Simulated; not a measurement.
# BP (F-43m): Mo_B, q = −1

How does the lattice of BP (F-43m) respond to Mo_B at charge −1, and which states lie at the filling edge? The model is a cell of 54 host atoms with 1 B taken out and 1 Mo put in.

Main program and level: unnamed code; plane-wave PAW DFT, r2SCAN; relaxation and single points of a defect supercell at fixed charge in a uniform background.

## Step 1: Starting point

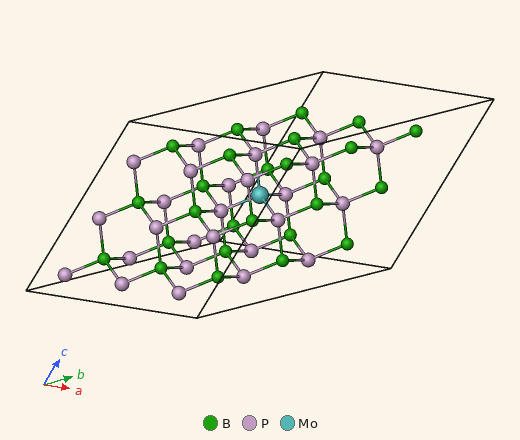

The cell as given, from a free direction (boron green, phosphorus pink, molybdenum teal).

The cell holds 54 atoms: 26 B, 27 P and 1 Mo. Its edges and angles: a = 9.623 Å, b = 9.623 Å, c = 9.623 Å, α = 60.0°, β = 60.0°, γ = 60.0°. It derives from BP (space group F-43m). Nearest the centre at fractional (0.667, 0.333, 0.667): Mo47 at 0.00 Å, P22 at 1.96 Å, P40 at 1.96 Å, P24 at 1.96 Å, P28 at 1.96 Å, B41 at 3.21 Å, B35 at 3.21 Å, B29 at 3.21 Å. The cell carries charge −1.

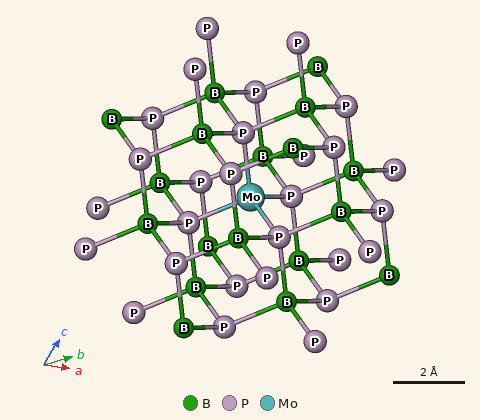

The atoms within 5 Å of the centre.

The host's dielectric constants go in as inputs: 9.31 for the electrons alone, 9.42 with the ions, computed on the host (DFPT, PBEsol, on the r2SCAN cell), and a cell off the functional's own equilibrium shifts the ionic part.

The cell's shortest repeat is 9.6 Å.

## Step 2: Relaxing the atoms, r2SCAN

Each atom starts 0.05 Å or so off its site in a random direction: a symmetric start keeps its symmetry, and would miss off-centre moves and Jahn–Teller distortions. Forces are taken on a 2×2×2 shifted mesh. The cell holds 1 electron more than the neutral one, with a uniform background that keeps it neutral on the whole.

qm1.relax/input.yaml

```yaml
crystal:
  lattice:
    - [0.0, 6.80455623, 6.80455623]
    - [6.80455623, 0.0, 6.80455623]
    - [6.80455623, 6.80455623, 0.0]
  atoms:
    - { symbol: B, position: [0.0, 0.0, 0.0] }
    - { symbol: P, position: [0.25, 0.25, 0.25] }
    - { symbol: B, position: [0.0, 0.0, 0.33333333] }
    - { symbol: P, position: [0.25, 0.25, 0.58333333] }
    - { symbol: B, position: [0.0, 0.0, 0.66666667] }
    - { symbol: P, position: [0.25, 0.25, 0.91666667] }
    - { symbol: B, position: [0.0, 0.33333333, 0.0] }
    - { symbol: P, position: [0.25, 0.58333333, 0.25] }
    - { symbol: B, position: [0.0, 0.33333333, 0.33333333] }
    - { symbol: P, position: [0.25, 0.58333333, 0.58333333] }
    - { symbol: B, position: [0.0, 0.33333333, 0.66666667] }
    - { symbol: P, position: [0.25, 0.58333333, 0.91666667] }
    - { symbol: B, position: [0.0, 0.66666667, 0.0] }
    - { symbol: P, position: [0.25, 0.91666667, 0.25] }
    - { symbol: B, position: [0.0, 0.66666667, 0.33333333] }
    - { symbol: P, position: [0.25, 0.91666667, 0.58333333] }
    - { symbol: B, position: [0.0, 0.66666667, 0.66666667] }
    - { symbol: P, position: [0.25, 0.91666667, 0.91666667] }
    - { symbol: B, position: [0.33333333, 0.0, 0.0] }
    - { symbol: P, position: [0.58333333, 0.25, 0.25] }
    - { symbol: B, position: [0.33333333, 0.0, 0.33333333] }
    - { symbol: P, position: [0.58333333, 0.25, 0.58333333] }
    - { symbol: B, position: [0.33333333, 0.0, 0.66666667] }
    - { symbol: P, position: [0.58333333, 0.25, 0.91666667] }
    - { symbol: B, position: [0.33333333, 0.33333333, 0.0] }
    - { symbol: P, position: [0.58333333, 0.58333333, 0.25] }
    - { symbol: B, position: [0.33333333, 0.33333333, 0.33333333] }
    - { symbol: P, position: [0.58333333, 0.58333333, 0.58333333] }
    - { symbol: B, position: [0.33333333, 0.33333333, 0.66666667] }
    - { symbol: P, position: [0.58333333, 0.58333333, 0.91666667] }
    - { symbol: B, position: [0.33333333, 0.66666667, 0.0] }
    - { symbol: P, position: [0.58333333, 0.91666667, 0.25] }
    - { symbol: B, position: [0.33333333, 0.66666667, 0.33333333] }
    - { symbol: P, position: [0.58333333, 0.91666667, 0.58333333] }
    - { symbol: B, position: [0.33333333, 0.66666667, 0.66666667] }
    - { symbol: P, position: [0.58333333, 0.91666667, 0.91666667] }
    - { symbol: B, position: [0.66666667, 0.0, 0.0] }
    - { symbol: P, position: [0.91666667, 0.25, 0.25] }
    - { symbol: B, position: [0.66666667, 0.0, 0.33333333] }
    - { symbol: P, position: [0.91666667, 0.25, 0.58333333] }
    - { symbol: B, position: [0.66666667, 0.0, 0.66666667] }
    - { symbol: P, position: [0.91666667, 0.25, 0.91666667] }
    - { symbol: B, position: [0.66666667, 0.33333333, 0.0] }
    - { symbol: P, position: [0.91666667, 0.58333333, 0.25] }
    - { symbol: B, position: [0.66666667, 0.33333333, 0.33333333] }
    - { symbol: P, position: [0.91666667, 0.58333333, 0.58333333] }
    - { symbol: Mo, position: [0.66666667, 0.33333333, 0.66666667] }
    - { symbol: P, position: [0.91666667, 0.58333333, 0.91666667] }
    - { symbol: B, position: [0.66666667, 0.66666667, 0.0] }
    - { symbol: P, position: [0.91666667, 0.91666667, 0.25] }
    - { symbol: B, position: [0.66666667, 0.66666667, 0.33333333] }
    - { symbol: P, position: [0.91666667, 0.91666667, 0.58333333] }
    - { symbol: B, position: [0.66666667, 0.66666667, 0.66666667] }
    - { symbol: P, position: [0.91666667, 0.91666667, 0.91666667] }
  host:
    repeats: [3, 3, 3]
    atoms:
      - { symbol: B, position: [0.0, 0.0, 0.0] }
      - { symbol: P, position: [0.75, 0.75, 0.75] }
total_charge: -1
basis:
  ecutwfc: 500
  xc_grid: 2
hamiltonian:
  xc: r2scan
  pseudopotentials: { kind: paw, paw: { folder: soft_1 } }
kpoints:
  mp_grid: { grid: [2, 2, 2], shift: [0.5, 0.5, 0.5] }
scf:
  occupations: { method: fixed }
  max_iter: 100
output:
  forces: true
  charged_corrections:
    epsilon: 9.31
    static_epsilon: 9.42
    defect_position: [0.666667, 0.333333, 0.666667]
relax:
  f_tol: 0.02
  max_steps: 80
  random_displacement: { amplitude: 0.05, seed: 264 }
checkpoint:
  write: "../qm1.relax.run"
  compress: false
  write_wavefunctions: true
  write_every: 100000
```

On the command line:

```sh
> dft run input.yaml --threads 4 --pin off --max-ram 7536MiB --backend cpu --events-out ev --progress --plain --runs-dir out
```

Numbers of over 12 decimals in the logs are rounded to 6 here.

The program printed:

```text
[... repeated set-up lines and file paths are left out, and long positions are rounded to six places ...]
Engine: dft, aarch64-unknown-linux-gnu
Pseudopotentials: kind: paw
Pseudopotential: B, paw, valence charge 3, recommended cutoff 500 eV (meta_gga), soft_1/B.paw
Pseudopotential: P, paw, valence charge 5, recommended cutoff 500 eV (meta_gga), soft_1/P.paw
Pseudopotential: Mo, paw, valence charge 14, recommended cutoff 500 eV (meta_gga), soft_1/Mo.paw
Functional definition: r2SCAN
  parameter k0 = 0.174
  parameter k1 = 0.065
  parameter a1 = 4.9479
  exchange = r2scan_x(k0 = k0, k1 = k1, a1 = a1)
  correlation = r2scan_c
Crystal: 54 atoms, lattice volume = 630.129 Å³
Basis set: ecut = 500 eV, 16049 PW (Γ), exchange–correlation on 144×144×144 points (8 copies of the dense FFT grid, shifted against one another)
Bands: 168, of which v1, the nominal top of the filled ones, is band 114 counted from 1 (113 counted from 0)
Symmetry: 1 space group operations
k-points: 4 of 8 (time reversal used)
Non-local potential: B, projectors of the file, l = 0: 2, l = 1: 2, l = 2: 1
Non-local potential: P, projectors of the file, l = 0: 2, l = 1: 2, l = 2: 1
Non-local potential: Mo, projectors of the file, l = 0: 3, l = 1: 2, l = 2: 2, l = 3: 1
PAW form: soft (Blöchl's): semilocal exchange-correlation on the pseudo side does not see the compensation charge
PAW frozen core: B, regenerated for the run's functional (the file was generated under x = pbe(κ = 0.804, μ = 0.219515), c = pbe(β = 0.066725))
PAW frozen core: P, regenerated for the run's functional (the file was generated under x = pbe(κ = 0.804, μ = 0.219515), c = pbe(β = 0.066725))
PAW frozen core: Mo, regenerated for the run's functional (the file was generated under x = pbe(κ = 0.804, μ = 0.219515), c = pbe(β = 0.066725))
PAW one-centre angular grid: B, 302 points (default); XC on 223 of its mesh's 2233 points in the sphere
PAW one-centre angular grid: P, 302 points (default); XC on 160 Gauss nodes
PAW one-centre angular grid: Mo, 590 points (default); XC on 160 Gauss nodes
Initial density: superposition of atomic densities (chi_scale 0.1, normalization cell, long waves kept (reshape's long-wave potential 0.02 eV rms))
Initial wavefunctions: pseudopotential atomic-orbital guess
Functional: x = r2scan, c = r2scan; τ floored in thin density (d = 2e-4 eV/Å³)
SCF iter   1: F=—  HF=-29550.032317 eV  |F-HF|=—  |Δ(HF+E_count)|=         —  Δρ=8.59e-2  dr2=5.06e1  dr2_τ=5.98e0  ethr=3.10e-3  ⟨swp⟩=6.0  Hψ=2400  notcnv=0  defer=204
preconditioner: auto → Resta (q_TF=auto, 2.303 Å⁻¹)  ε∞=4.6  [insulator: Δε(μ)=1.665 eV  Ē_g=11.529 eV  n_scr=136 (ndim 8)  ℏωp=21.9 eV  f_vac=0.000  ε∞_Penn≈4.6]
SCF iter   2: F=—  HF=-29541.066453 eV  |F-HF|=—  |Δ(HF+E_count)|=    8.97e0  Δρ=4.34e-2  dr2=1.13e1  dr2_τ=2.55e-1  ethr=3.10e-3  ⟨swp⟩=3.0  Hψ=1201  notcnv=0  defer=201
SCF iter   3: F=—  HF=-29539.996154 eV  |F-HF|=—  |Δ(HF+E_count)|=    1.07e0  Δρ=8.73e-3  dr2=5.83e-1  dr2_τ=3.79e-2  ethr=3.10e-3  ⟨swp⟩=2.8  Hψ=915  notcnv=0  defer=201
SCF iter   4: F=—  HF=-29540.034082 eV  |F-HF|=—  |Δ(HF+E_count)|=   3.79e-2  Δρ=4.21e-3  dr2=2.43e-1  dr2_τ=3.07e-2  ethr=2.56e-4  ⟨swp⟩=3.8  Hψ=967  notcnv=0  defer=208
SCF iter   5: F=—  HF=-29540.000905 eV  |F-HF|=—  |Δ(HF+E_count)|=   3.32e-2  Δρ=1.27e-3  dr2=7.05e-3  dr2_τ=6.68e-4  ethr=1.06e-4  ⟨swp⟩=3.0  Hψ=1178  notcnv=0  defer=208
SCF iter   6: F=—  HF=-29540.003506 eV  |F-HF|=—  |Δ(HF+E_count)|=   2.60e-3  Δρ=2.14e-4  dr2=2.52e-4  dr2_τ=2.20e-5  ethr=3.09e-6  ⟨swp⟩=3.2  Hψ=1166  notcnv=0  defer=208
SCF iter   7: F=—  HF=-29540.003596 eV  |F-HF|=—  |Δ(HF+E_count)|=   8.96e-5  Δρ=4.15e-5  dr2=1.12e-5  dr2_τ=7.01e-7  ethr=1.11e-7  ⟨swp⟩=2.2  Hψ=883  notcnv=0  defer=208
SCF iter   8: F=-29540.003597 eV  HF=-29540.003597 eV  |F-HF|=5.59e-7  |Δ(HF+E_count)|=   1.59e-6  Δρ=8.30e-6  dr2=8.58e-7  dr2_τ=6.26e-8  ethr=4.39e-9  ⟨swp⟩=5.0  Hψ=2010  notcnv=0
SCF 1 converged in 8 iterations: F = -29540.003597 eV  dr2 = 8.58e-7
  greatest PAW one-centre occupation: 1.000 electrons in one spin orbital (limit 2), on the Mo atom at site 46 (counted from 0), in its partial waves of l = 1
relax step   1: F+E_penalty+E_count = -29540.00359694 eV  Δ(F+E_penalty+E_count) = +0.000e0 eV  max|allowed force component| = 7.534e0 eV/Å  Δτ_max = 0.0000 Å  (8 SCF iters, dr2 threshold 1.00e-5 eV, accepted)
[... the SCF cycles and remarks between the steps are left out from here to the last step ...]
relax step   2: F+E_penalty+E_count = -29545.02872386 eV  Δ(F+E_penalty+E_count) = -5.025e0 eV  max|allowed force component| = 1.499e0 eV/Å  Δτ_max = 0.1949 Å  (6 SCF iters, dr2 threshold 1.00e-4 eV, accepted)
relax step   3: F+E_penalty+E_count = -29545.78832029 eV  Δ(F+E_penalty+E_count) = -7.596e-1 eV  max|allowed force component| = 1.865e-1 eV/Å  Δτ_max = 0.0919 Å  (6 SCF iters, dr2 threshold 1.00e-4 eV, accepted)
relax step   4: F+E_penalty+E_count = -29545.79555064 eV  Δ(F+E_penalty+E_count) = -7.230e-3 eV  max|allowed force component| = 4.303e-2 eV/Å  Δτ_max = 0.0116 Å  (5 SCF iters, dr2 threshold 2.17e-6 eV, accepted)
SCF iter   1: F=—  HF=-29545.795717 eV  |F-HF|=—  |Δ(HF+E_count)|=         —  Δρ=2.28e-4  dr2=2.70e-4  dr2_τ=9.45e-4  ethr=2.34e-6  ⟨swp⟩=5.0  Hψ=1352  notcnv=0  defer=208
SCF iter   2: F=—  HF=-29545.796160 eV  |F-HF|=—  |Δ(HF+E_count)|=   4.43e-4  Δρ=1.30e-4  dr2=7.81e-5  dr2_τ=8.09e-6  ethr=1.18e-7  ⟨swp⟩=3.0  Hψ=1168  notcnv=0  defer=207
SCF iter   3: F=—  HF=-29545.795926 eV  |F-HF|=—  |Δ(HF+E_count)|=   2.34e-4  Δρ=6.98e-5  dr2=3.11e-5  dr2_τ=2.74e-6  ethr=3.43e-8  ⟨swp⟩=3.0  Hψ=947  notcnv=0  defer=204
SCF iter   4: F=—  HF=-29545.795927 eV  |F-HF|=—  |Δ(HF+E_count)|=   1.25e-6  Δρ=1.09e-5  dr2=7.79e-7  dr2_τ=8.20e-8  ethr=1.36e-8  ⟨swp⟩=3.0  Hψ=947  notcnv=0  defer=204
SCF iter   5: F=-29545.795928 eV  HF=-29545.795928 eV  |F-HF|=1.85e-8  |Δ(HF+E_count)|=   1.61e-7  Δρ=3.16e-6  dr2=5.45e-8  dr2_τ=3.76e-9  ethr=4.39e-11  ⟨swp⟩=3.5  Hψ=2297  notcnv=0
SCF 5 converged in 5 iterations: F = -29545.795928 eV  dr2 = 5.45e-8
relax step   5: F+E_penalty+E_count = -29545.79592757 eV  Δ(F+E_penalty+E_count) = -3.769e-4 eV  max|allowed force component| = 9.891e-3 eV/Å  Δτ_max = 0.0035 Å  (5 SCF iters, accepted)
NSCF: frozen V_eff on 4 k-points
the band table was solved once a step of the walk had ended and its energy, with any forces and stress, was formed, with the checks that follow a solve (4052 applications of the Hamiltonian). They found nothing against the state; [...]
iter 1 solved again at ethr=2.40e-11 eV; its pass at ethr=3.10e-3 eV (dr2=5.47e-8 eV) is discarded
SCF iter   1: F=—  HF=-29545.795928 eV  |F-HF|=—  |Δ(HF+E_count)|=         —  Δρ=3.16e-6  dr2=5.46e-8  dr2_τ=3.76e-9  ethr=2.40e-11  ⟨swp⟩=1.0  Hψ=1880  notcnv=0
SCF iter   2: F=-29545.795928 eV  HF=-29545.795928 eV  |F-HF|=9.28e-9  |Δ(HF+E_count)|=   1.83e-8  Δρ=1.97e-6  dr2=2.09e-8  dr2_τ=1.01e-9  ethr=2.40e-11  ⟨swp⟩=5.0  Hψ=1654  notcnv=0
SCF 6 converged in 2 iterations: F = -29545.795928 eV  dr2 = 2.09e-8
NSCF: frozen V_eff on 4 k-points
the band table was solved once a step of the walk had ended and its energy, with any forces and stress, was formed, with the checks that follow a solve (2508 applications of the Hamiltonian). They found nothing against the state; [...]
SCF converged after 2 iterations
Free energy (F): -29545.795928 eV
Harris-Foulkes:  -29545.795928 eV  (|F-HF|=9.28e-9)
Internal energy: -29545.795928 eV  (E = F + TS)
E sigma→0 (E₀):  -29545.795928 eV
Fermi energy:    10.670930 eV
--- Per-component energies (eV) ---
  E_band       = 397.637045
  E_kinetic    = 3684.640500
  E_local      = -3309.027428  (includes V_loc(G=0)·N_el)
  E_nonlocal   = 1201.804060
  E_hartree    = 1144.391721
  E_xc         = -2900.540103
  E_vxc        = -3176.989324  (∫ρ·V_xc dr)
  E_paw        = -20585.683707  (= ΣΔE_a)
  E_vpaw       = -441.225079  (= ΣTr[D̂ρ^β])
  E_aug_tail   = 0.000030  (compensation charges beyond the density's cutoff)
  E_vtau       = 149.648125  (kinetic-family band-sum trace: ∫τ·v_τ [+ j·A + Jᵃ·Aᵃ] dr)
  E_ewald      = -8778.227561
  E_core_change = -3.153439  (= ΣΔE_core)
  E_smearing   = -0.000000  (= −TS)
  E_closure    = 0.000000  (closes the sum)
  E_deformation_potential = -16.744675  (in the stress; not in F)
  Σ components = -29545.795928   (vs F -29545.795928, Δ=0.00e0)
--- Forces (eV/Å), atoms counted from 1 ---
  atom   1  B      0.00067938    -0.00046266    -0.00086265
  atom   2  P     -0.00014715    -0.00491194    -0.00105862
  [... 19 atoms left out ...]
  atom  22  P     -0.00463692    -0.00659061    -0.00993603
  [... 1 atom left out ...]
  atom  24  P      0.00086591     0.00306026     0.00301586
  atom  25  B     -0.00057535    -0.00036191     0.00011866
  [... 2 atoms left out ...]
  atom  28  P     -0.00091852    -0.00133723    -0.00576567
  atom  29  B      0.00194930    -0.00094948     0.00160346
  [... 5 atoms left out ...]
  atom  35  B      0.00210567    -0.00100542     0.00874836
  [... 4 atoms left out ...]
  atom  40  P     -0.00370578    -0.00011452     0.00570087
  atom  41  B      0.00037259     0.00134169     0.00106150
  [... 3 atoms left out ...]
  atom  45  B      0.00066814    -0.00033819     0.00517477
  [... 1 atom left out ...]
  atom  47  Mo    -0.00097603    -0.00308170    -0.00253906
  [... 7 atoms left out ...]
  max |Σ_I F_I| component: 2.20e-3 eV/Å
--- Charged-cell corrections in eV (Makov–Payne, q = -1.000 e, ε = 9.420) ---
  F (periodic)     = -29545.795928  (uncorrected; the corrections below are reported, never added to it)
  E_corr1          = +0.257494  (monopole, q²α_M/2εL)
  F Makov-Payne    = -29545.538433  (F + E_corr1; no measured alignment; for a localised charge, not one spread in a band: unchecked)
  no potential alignment in this run, which stands beside a crystal: run the host's input off dft write-host-input, and read the two finished runs by dft place-levels (neither reads a slab, a wire or a sheet, whose cell leaves a vacuum)
--- Band table (eV) ---
  k-point 0: bands = ["-50.5707", "-24.2621", "-24.2530", "-24.2526", [... 160 left out ...] "16.0599", "16.4234", "16.5413", "16.5414"]
  k-point 1: bands = ["-50.5707", "-24.2621", "-24.2530", "-24.2526", [... 160 left out ...] "15.9374", "16.0078", "16.0911", "16.1803"]
  [... further k-points left out ...]
--- Relaxed structure (5 steps of the walk, 5 accepted, 0 SCFs on fresh bases) ---
  F+E_penalty+E_count = -29545.79592757 eV   max|allowed force component| = 9.891e-3 eV/Å
  atoms:
    - { symbol: B, position: [0.000558, -0.000279, -0.000376] }
    - { symbol: P, position: [0.249816, 0.250397, 0.249026] }
    [... 19 atoms left out ...]
    - { symbol: P, position: [0.573936, 0.239522, 0.572961] }
    [... 1 atom left out ...]
    - { symbol: P, position: [0.574282, 0.239962, 0.944888] }
    - { symbol: B, position: [0.330047, 0.332517, 0.004671] }
    [... 2 atoms left out ...]
    - { symbol: P, position: [0.574347, 0.611477, 0.573399] }
    - { symbol: B, position: [0.329959, 0.332653, 0.666185] }
    [... 5 atoms left out ...]
    - { symbol: B, position: [0.330079, 0.671048, 0.666067] }
    [... 4 atoms left out ...]
    - { symbol: P, position: [0.945702, 0.239942, 0.573526] }
    - { symbol: B, position: [0.667087, -0.004445, 0.666173] }
    [... 3 atoms left out ...]
    - { symbol: B, position: [0.667067, 0.332663, 0.329015] }
    [... 1 atom left out ...]
    - { symbol: Mo, position: [0.666603, 0.332351, 0.665772] }
    [... 7 atoms left out ...]
```

Wall time 2.7 min (4 threads of Arm Neoverse V1, shared host); peak memory 3.1 GiB.

The steps of the relaxation:

| step | energy less that of the first step (eV) | largest force component (eV/Å) |
| --- | --- | --- |
| 1 | 0.0000 | 7.5341 |
| 2 | -5.0251 | 1.4995 |
| 3 | -5.7847 | 0.1865 |
| 4 | -5.7920 | 0.0430 |
| 5 | -5.7923 | 0.0099 |

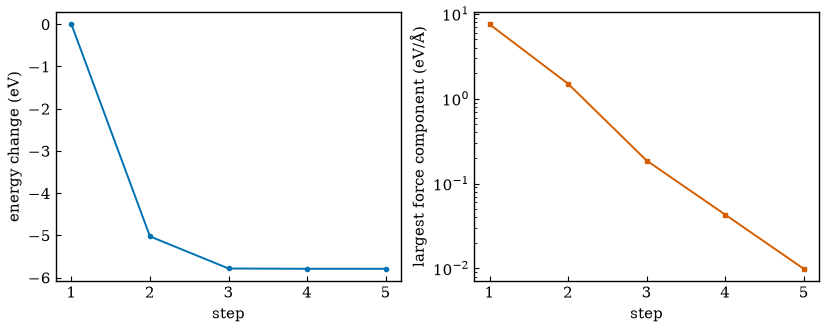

Energy and largest force along the relaxation.

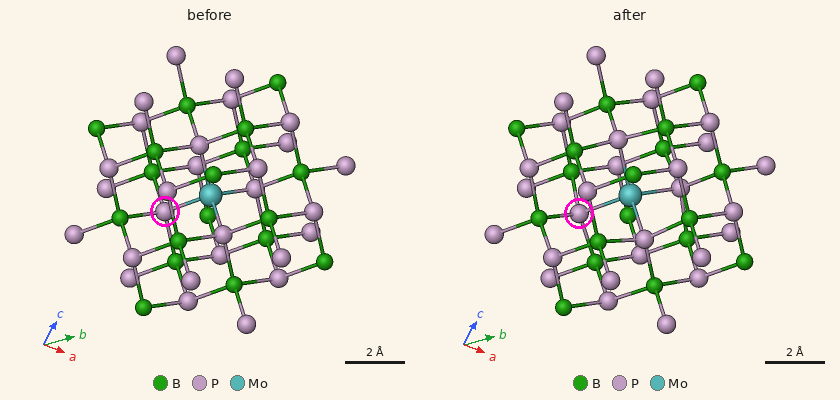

Before and after: the atoms that start within 5 Å of the centre. P22, which moves most, is ringed if it is among them.

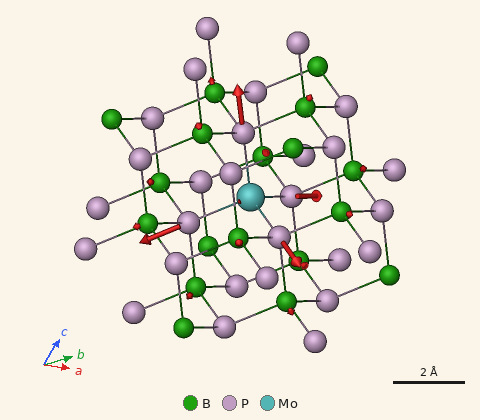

Displacements in the relaxation from the typed sites near the centre, exaggerated, the mean shift taken out; the longest in the cell stands for 0.24 Å.

The atoms that moved most (Å, from the sites as typed, ahead of the random displacement, the mean shift of all atoms taken out):

| atom | dx | dy | dz | length |
| --- | --- | --- | --- | --- |
| P22 | -0.137 | -0.137 | -0.136 | 0.237 |
| P28 | 0.129 | -0.131 | 0.129 | 0.225 |
| P24 | 0.129 | 0.128 | -0.131 | 0.224 |
| P40 | -0.130 | 0.129 | 0.128 | 0.223 |
| B25 | 0.031 | 0.007 | -0.029 | 0.043 |
| B51 | 0.007 | -0.029 | 0.031 | 0.043 |
| B5 | -0.029 | 0.031 | 0.007 | 0.043 |
| B35 | 0.031 | -0.028 | 0.007 | 0.042 |

The largest force component ends at 0.0099 eV/Å, within the tolerance of 0.02 eV/Å. The energy fell by 5.79 eV, counted from the randomly displaced start.

Neighbours of Mo47 at the end:

| atom | distance (Å) |
| --- | --- |
| P22 | 2.187 |
| P40 | 2.193 |
| P24 | 2.193 |
| P28 | 2.193 |
| B29 | 3.236 |
| B41 | 3.237 |
| B45 | 3.237 |
| B35 | 3.249 |
| B51 | 3.250 |
| B9 | 3.250 |
| B37 | 3.250 |
| B25 | 3.250 |
| B5 | 3.250 |
| B43 | 3.257 |
| B53 | 3.257 |
| B11 | 3.258 |

(Part 1 of 2 ends here.)

[Logs are printed without paths, hosts, clocks, repeated set-up lines and the standing remarks that a program may print on its own settings, such as how far it seeks lower states.]

[Hosts, paths, dates, database ids (printed as entryN), source tags and the programs' standing remarks are cut or masked in the printed files.]

[A defect's name tells the site on which it was built; relaxed atoms can leave that site.]

[For some hosts the program warned that the k-mesh of the response run may be too coarse for force constants and the static dielectric constant; such warnings are not shown here.]
